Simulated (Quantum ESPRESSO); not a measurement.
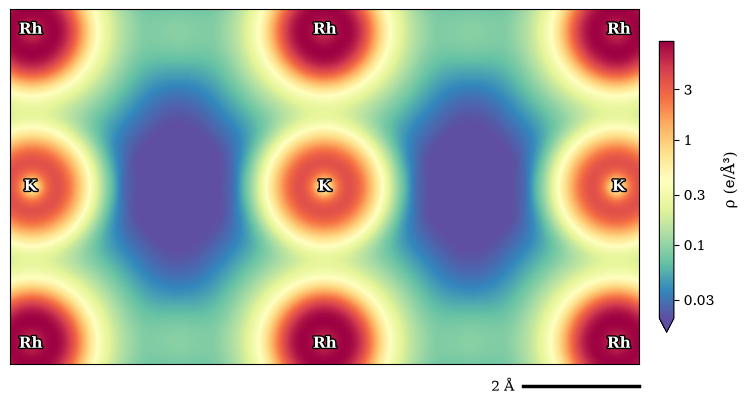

Figure. K₃Rh. Valence pseudo-density on the (010) plane of the conventional cell.

Space group P6/mmm; a generated structure, not necessarily the stable one; computed pressure about 9 GPa in this cell.

Level of theory: Kohn-Sham DFT of a periodic cell, PBE, SSSP 1.3 efficiency PBE (Quantum ESPRESSO 7.5).

```
K Rh
1.0
     5.07451    0.00000    0.00000
    -2.53725    4.39465    0.00000
     0.00000    0.00000    5.41880
K Rh
3 1
Direct
  0.00000 0.00000 0.50000
  0.33333 0.66667 0.00000
  0.66667 0.33333 0.00000
  0.00000 0.00000 0.00000
```

> Describe what can be read from this map.

The section cuts through K and Rh sites. K–Rh (2.71 Å): the density is about 0.25 e/Å³ at the midpoint. Between the atoms the lowest density in this plane is 0.01 e/Å³.

The PBE single point behind this (4 atoms in its input) took 75 s of wall time on one thread of AMD EPYC 9R45 (Zen 5). The host was shared with other jobs.
